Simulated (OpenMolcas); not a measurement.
# Pd³⁺ among point charges: CASSCF and CASPT2 levels and susceptibility

How does a field of 6 point charges split the states of Pd³⁺, and what χT follows?

The numbers are computed with OpenMolcas 26.06 (state-averaged CASSCF and CASPT2, spin-orbit coupling by RASSI with atomic mean-field integrals), except any that are marked as measured or tabulated.

## 1. The system

- Species: Pd³⁺ (palladium, Z = 46, 43 electrons)
- Basis: ANO-RCC-VTZP [7s6p4d2f1g], 68 functions
- Scalar Hamiltonian: DKH2, point nucleus
- Inactive shells: 1s 2s 2p 3s 3p 3d 4s 4p
- Active space: 7 electrons in 5 orbitals (4d)
- Some configurations of this space: 4d7
- Orbitals: optimised for each spin and parity, averaged over all roots

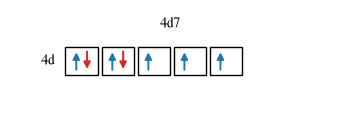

The shells outside the core, filled by Hund's rule for the drawing.

The ion sits among 6 point charges of -1.36 e arranged as an octahedron (Oh), 1.89 Å from the ion.

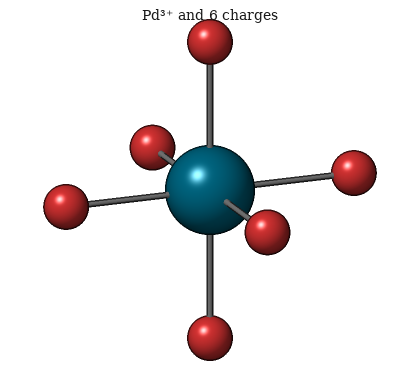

The ion and the point charges (red).

Each step is its own input file, run in one work folder so that later steps find the files of earlier ones. Labels, J, g values, rates, χT and fits are worked out afterwards by a script from the matrices that RASSI stores. The input lists half of the charges; inversion (Group=XYZ) makes the rest.

## 2. GATEWAY and SEWARD: basis and integrals

File a.inp:

```
&GATEWAY
Coord
1

Pd 0.0 0.0 0.0
Basis=ANO-RCC-VTZP
Group=XYZ
NoMove
AngMom=0.0 0.0 0.0
AMFI
XField
3 Angstrom 0
1.890000 0.000000 0.000000 -1.360000
0.000000 1.890000 0.000000 -1.360000
0.000000 0.000000 1.890000 -1.360000
&SEWARD
```

Started as:

```bash
OMP_NUM_THREADS=1 MOLCAS_MEM=1689 MOLCAS_PROJECT=a pymolcas a.inp > a.log
```

What it wrote:

```text
Basis set label: PD.ANO-RCC...7S6P4D2F1G.

      Electronic valence basis set:
      ------------------
      Associated Effective Charge  46.000000 au
      Associated Actual Charge     46.000000 au
      Nuclear Model: Point charge

      Shell  nPrim  nBasis  Cartesian Spherical Contaminant
         s      21       7        X
         p      18       6        X
         d      13       4                 X
         f       6       2                 X
         g       4       1                 X
                  Relativistic Douglas-Kroll-Hess integrals:
                    - DKH order of Hamiltonian: 2
                    - DKH order of Properties : 0
                  Atomic mean-field integrals
```

## 3. Reference wave functions, quartets of even parity, 10 roots

File a.inp:

```
&RASSCF
FileOrb=start.orb
Symmetry=1
Spin=4
nActEl=7 0 0
Inactive=9 9
Ras2=5 0
CIRoot=10 10 1
SDav=10
CIMx=300
Iter=120 100
PrWF=0.3
OrbListing=Nothing
MaxOrb=0
>>> COPY $Project.JobIph JOB001
```

Started as:

```bash
OMP_NUM_THREADS=1 MOLCAS_MEM=1689 MOLCAS_PROJECT=a pymolcas a.inp > a.log
```

start.orb holds the contracted functions of the basis, ordered by shell, or the orbitals of the step before.

What it wrote (excerpt; [...] marks lines left out):

```text
[...]
      Number of active orbitals                  5
[...]
      Spin quantum number                      1.5
[...]
      Active orbitals                            5   0
[...]
      Number of CSFs                            10
      Number of root(s) required                10
[...]
      Convergence after  9 iterations
[...]
      Natural orbitals and occupation numbers for root  1
      sym 1:   1.087340   1.912660   1.000000   1.912660   1.087340
      Natural orbitals and occupation numbers for root  2
      sym 1:   1.933476   1.066524   1.066524   1.000000   1.933476
      Natural orbitals and occupation numbers for root  3
      sym 1:   1.917634   1.917634   1.000000   1.082366   1.082366
::    RASSCF root number  1 Total energy:  -5046.77200893
::    RASSCF root number  2 Total energy:  -5046.77200893
::    RASSCF root number  3 Total energy:  -5046.77200893
[...]
::    RASSCF root number  7 Total energy:  -5046.71839639
::    RASSCF root number  8 Total energy:  -5046.68353839
::    RASSCF root number  9 Total energy:  -5046.68353839
::    RASSCF root number 10 Total energy:  -5046.68353839
```

## 4. CASSCF: doublets of even parity, 40 roots

File a.inp:

```
&RASSCF
FileOrb=start.orb
Symmetry=1
Spin=2
nActEl=7 0 0
Inactive=9 9
Ras2=5 0
CIRoot=40 40 1
SDav=40
CIMx=300
Iter=120 100
PrWF=0.3
OrbListing=Nothing
MaxOrb=0
>>> COPY $Project.JobIph JOB002
```

What it wrote (excerpt; [...] marks lines left out):

```text
[...]
      Number of active orbitals                  5
[...]
      Spin quantum number                      0.5
[...]
      Active orbitals                            5   0
[...]
      Number of CSFs                            40
      Number of root(s) required                40
[...]
      Convergence after  7 iterations
[...]
      Natural orbitals and occupation numbers for root  1
      sym 1:   1.950465   1.936390   0.185425   1.019821   1.907898
      Natural orbitals and occupation numbers for root  2
      sym 1:   1.926779   1.912704   0.185425   1.019821   1.955271
      Natural orbitals and occupation numbers for root  3
      sym 1:   1.913435   1.065729   1.024182   1.086521   1.910132
::    RASSCF root number  1 Total energy:  -5046.71208887
::    RASSCF root number  2 Total energy:  -5046.71208887
::    RASSCF root number  3 Total energy:  -5046.69238547
[...]
::    RASSCF root number 27 Total energy:  -5046.63413734
::    RASSCF root number 28 Total energy:  -5046.63413734
::    RASSCF root number 29 Total energy:  -5046.59137676
::    RASSCF root number 30 Total energy:  -5046.59137676
```

## 5. State interaction with spin-orbit coupling

File a.inp:

```
&RASSI
NrOfJobIphs=2 10 40
1 2 3 4 5 6 7 8 9 10
1 2 3 4 5 6 7 8 9 10 11 12 13 14 15 16 17 18 19 20 21 22 23 24 25 26 27
28 29 30 31 32 33 34 35 36 37 38 39 40
IphNames
JOB001
JOB002
EJob
SpinOrbit
DIPRint=1.0
SOCoupling=1000.0
Subsets=2
Property=9
'ANGMOM' 1 'ANGMOM' 2 'ANGMOM' 3 'MLTPL  1' 1 'MLTPL  1' 2 'MLTPL  1' 3
'AMFI' 1 'AMFI' 2 'AMFI' 3
SOProperty=3
'ANGMOM' 1 'ANGMOM' 2 'ANGMOM' 3
```

Started as:

```bash
OMP_NUM_THREADS=1 MOLCAS_MEM=1689 MOLCAS_PROJECT=a pymolcas a.inp > a.log
```

What it wrote:

```text
SPIN-FREE ENERGIES:
  (Shifted by EMIN (a.u.) =      -5046.7720089265)

 SF State       Relative EMIN(au)   Rel lowest level(eV)    D:o, cm**(-1)      L_eff

     1             0.0000000000        0.0000000000              0.0000         3.0
     2             0.0000000000        0.0000000000              0.0000         3.0
     3             0.0000000000        0.0000000000              0.0000         3.0
     4             0.0245162725        0.6671217616           5380.6999         3.0
     5             0.0245162725        0.6671217616           5380.6999         3.0
     6             0.0245162725        0.6671217616           5380.6999         3.0
     7             0.0536125398        1.4588715278          11766.5924         3.0
    11             0.0599200591        1.6305078731          13150.9329         4.0
    12             0.0599200591        1.6305078731          13150.9329         4.0
    13             0.0796234562        2.1666646208          17475.3287         4.3
    14             0.0796234562        2.1666646208          17475.3287         4.3
    15             0.0796234562        2.1666646208          17475.3287         4.3
    16             0.0810651845        2.2058960475          17791.7515         3.9
    17             0.0810651845        2.2058960475          17791.7515         3.9
    18             0.0810651845        2.2058960475          17791.7515         3.9
    10             0.0884705331        2.4074058482          19417.0376         1.1
     8             0.0884705331        2.4074058482          19417.0376         1.1
     9             0.0884705331        2.4074058482          19417.0376         1.1
    19             0.0967711383        2.6332768225          21238.8099         4.0
    20             0.1019009532        2.7728661976          22364.6741         2.8
    21             0.1019009532        2.7728661976          22364.6741         2.8
    22             0.1019009532        2.7728661976          22364.6741         2.8
    23             0.1132883607        3.0827333393          24863.9212         4.5
    24             0.1132883607        3.0827333393          24863.9212         4.5
    25             0.1132883607        3.0827333393          24863.9212         4.5
    26             0.1149501613        3.1279532373          25228.6443         4.7
    27             0.1149501613        3.1279532373          25228.6443         4.7
    28             0.1149501613        3.1279532373          25228.6443         4.7
    29             0.1227588258        3.3404378243          26942.4480         4.2
    30             0.1227588258        3.3404378243          26942.4480         4.2
    31             0.1349128602        3.6711659497          29609.9503         3.0
    32             0.1349128602        3.6711659497          29609.9503         3.0
    33             0.1349128602        3.6711659497          29609.9503         3.0
    34             0.1367302867        3.7206206432          30008.8293         4.2
    35             0.1367302867        3.7206206432          30008.8293         4.2
    36             0.1367302867        3.7206206432          30008.8293         4.2
    37             0.1378715892        3.7516770647          30259.3162         3.2
    38             0.1378715892        3.7516770647          30259.3162         3.2
    39             0.1806321706        4.9152517617          39644.1790         3.0
    40             0.1806321706        4.9152517617          39644.1790         3.0
Eigenvalues of complex Hamiltonian:
   -----------------------------------
  (Shifted by EMIN (a.u.) =      -5046.7720089265)

 SO State       Relative EMIN(au)   Rel lowest level(eV)    D:o, cm**(-1)     J-value

     1            -0.0109488050        0.0000000000              0.0000         3.5
     2            -0.0109488050        0.0000000000              0.0000         3.5
     3            -0.0071616355        0.1030541308            831.1876         2.9
     4            -0.0071616355        0.1030541308            831.1876         3.9
     5            -0.0071616355        0.1030541308            831.1876         3.1
     6            -0.0071616355        0.1030541308            831.1876         3.5
     7            -0.0006132812        0.2812439308           2268.3853         3.1
     8            -0.0006132812        0.2812439308           2268.3853         2.9
     9            -0.0006132812        0.2812439308           2268.3853         2.9
    10            -0.0006132812        0.2812439308           2268.3853         3.1
    11             0.0040578605        0.4083521704           3293.5824         2.4
    12             0.0040578605        0.4083521704           3293.5824         2.4
    13             0.0221628956        0.9010152735           7267.1783         2.9
    14             0.0221628956        0.9010152734           7267.1783         2.8
    15             0.0221628956        0.9010152735           7267.1783         2.9
    16             0.0221628956        0.9010152734           7267.1783         2.8
    17             0.0225079798        0.9104054926           7342.9155         2.8
    18             0.0225079798        0.9104054926           7342.9155         2.8
    19             0.0255422947        0.9929734076           8008.8706         2.3
    20             0.0255422947        0.9929734077           8008.8706         2.1
    21             0.0255422947        0.9929734077           8008.8706         2.1
    22             0.0255422947        0.9929734076           8008.8706         2.3
    23             0.0272153721        1.0385001640           8376.0687         2.4
    24             0.0272153721        1.0385001640           8376.0687         2.4
    25             0.0547686077        1.7882619004          14423.3049         2.3
    26             0.0547686077        1.7882619003          14423.3049         2.3
    27             0.0547686077        1.7882619003          14423.3049         2.3
    28             0.0547686077        1.7882619004          14423.3049         2.3
    29             0.0579774763        1.8755796615          15127.5702         3.4
    30             0.0579774763        1.8755796615          15127.5702         3.4
    31             0.0579774763        1.8755796618          15127.5702         3.3
    32             0.0579774763        1.8755796618          15127.5702         3.3
    33             0.0738961207        2.3087480438          18621.3088         3.6
    34             0.0738961207        2.3087480438          18621.3088         3.5
    35             0.0738961207        2.3087480437          18621.3088         3.7
    36             0.0738961207        2.3087480437          18621.3088         3.7
    37             0.0797556156        2.4681930225          19907.3193         2.0
    38             0.0797556156        2.4681930228          19907.3193         2.0
    39             0.0797556156        2.4681930225          19907.3193         2.0
    40             0.0797556156        2.4681930228          19907.3193         2.0
    41             0.0818487220        2.5251493501          20366.7030         2.3
Weights of the five most important spin-orbit-free states for each spin-orbit state.

 SO State  Total energy (au)           Spin-free states, spin, and weights
 -------------------------------------------------------------------------------------------------------
    1        -0.010949       2 1.5  0.3227    1 1.5  0.3227    3 1.5  0.3227   19 0.5  0.0083    5 1.5  0.0061
    2        -0.010949       2 1.5  0.3227    1 1.5  0.3227    3 1.5  0.3227   19 0.5  0.0083    5 1.5  0.0061
    3        -0.007162       3 1.5  0.4545    2 1.5  0.2766    1 1.5  0.1706    5 1.5  0.0326    4 1.5  0.0246
    4        -0.007162       1 1.5  0.4540    2 1.5  0.2391    3 1.5  0.2087    4 1.5  0.0298    6 1.5  0.0281
    5        -0.007162       1 1.5  0.3309    3 1.5  0.3115    2 1.5  0.2593    6 1.5  0.0283    5 1.5  0.0279
    6        -0.007162       2 1.5  0.4274    1 1.5  0.2468    3 1.5  0.2276    4 1.5  0.0286    6 1.5  0.0277
    7        -0.000613       2 1.5  0.3666    3 1.5  0.2346    1 1.5  0.2313    5 1.5  0.0549    4 1.5  0.0489
    8        -0.000613       1 1.5  0.3250    3 1.5  0.3191    2 1.5  0.1884    6 1.5  0.0577    4 1.5  0.0434
    9        -0.000613       1 1.5  0.3241    3 1.5  0.3204    2 1.5  0.1879    6 1.5  0.0555    4 1.5  0.0440
   10        -0.000613       2 1.5  0.3670    3 1.5  0.2359    1 1.5  0.2295    5 1.5  0.0534    4 1.5  0.0482
   11         0.004058       1 1.5  0.3221    2 1.5  0.3221    3 1.5  0.3221    4 1.5  0.0096    6 1.5  0.0096
   12         0.004058       1 1.5  0.3221    3 1.5  0.3221    2 1.5  0.3221    6 1.5  0.0096    4 1.5  0.0096
```

These steps: 9.7 s of run time, 1 thread, shared host.

Spin-free states, with their symmetry labels:

```tsv
state	degeneracy	E (cm-1)	free-ion L (%)
4T1	3	0	F (98)
4T2	3	5381	F (100)
4A2	1	11767	F (100)
2E	2	13151	G (57)
2T1	3	17475	G (68)
2T2	3	17792	G (84)
4T1	3	19417	P (98)
2A1	1	21239	G (100)
2T1	3	22365	P (67)
2T2	3	24864	H (71)
2T1	3	25229	H (77)
2E	2	26942	H (65)
2T2	3	29610	D (73)
2T1	3	30009	H (62)
2E	2	30259	D (52)
2T2	3	39644	F (96)
2T1	3	40663	F (92)
2A2	1	41015	F (100)
2E	2	61578	D (100)
2T2	3	61993	D (96)
```

With spin-orbit coupling:

```
E (cm-1)  Degeneracy  Label  2S+1               g
     0.0           2     Γ6     4  4.78 4.78 4.78
   831.2           4     Γ8     4                
    2268           4     Γ8     4                
    3294           2     Γ7     4  0.18 0.18 0.18
    7267           4     Γ8     4                
    7343           2     Γ6     4  2.80 2.80 2.80
    8009           4     Γ8     4                
    8376           2     Γ7     4  2.12 2.12 2.12
   14423           4     Γ8     4                
   15128           4     Γ8     2                
   18621           4     Γ8     2                
   19907           4     Γ8     2                
   20367           2     Γ7     4  1.68 1.68 1.68
   20420           2     Γ6     2  0.34 0.34 0.34
   20781           4     Γ8     4                
   21052           4     Γ8     2                
   21520           2     Γ7     2  0.41 0.41 0.41
   22218           2     Γ6     4  2.20 2.20 2.20
   23075           2     Γ6     2  1.63 1.63 1.63
   25291           4     Γ8     2                
   26798           2     Γ7     2  2.48 2.48 2.48
   27060           2     Γ6     2  1.68 1.68 1.68
   27246           4     Γ8     2                
   27403           2     Γ6     2  2.77 2.77 2.77
```

Principal g values are given for doublets only; a zero marks a field direction without first-order Zeeman splitting.

Powder χT (cm³ K/mol): 2.16 at 2 K, 2.17 at 5 K, 2.19 at 10 K, 2.24 at 20 K, 2.39 at 50 K, 2.63 at 100 K, 2.87 at 150 K, 3.11 at 200 K, 3.32 at 250 K, 3.51 at 300 K.

A ligand-field fit to the states below 45000 cm-1 gives 10Dq = 6100 cm-1, B = 994 cm-1 and C = 4022 cm-1 (C/B = 4.05), with a deviation of 120 cm-1.

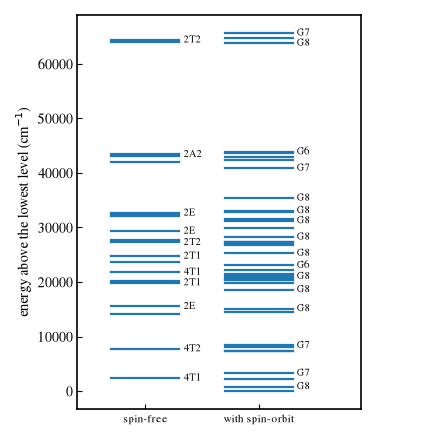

The states in the field without (left) and with (right) spin-orbit coupling.

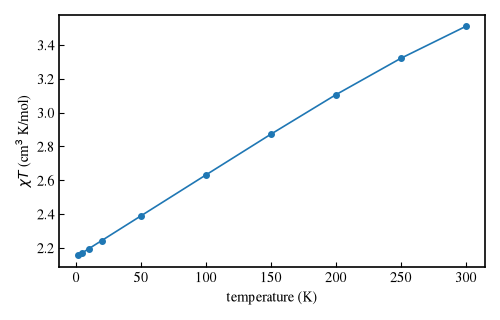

χT against temperature.

(Continued in part 2 of 2.)

Of two timed runs behind this, the shorter took 5.7 s of wall time and the longer 9.7 s, on one thread (processor not recorded).
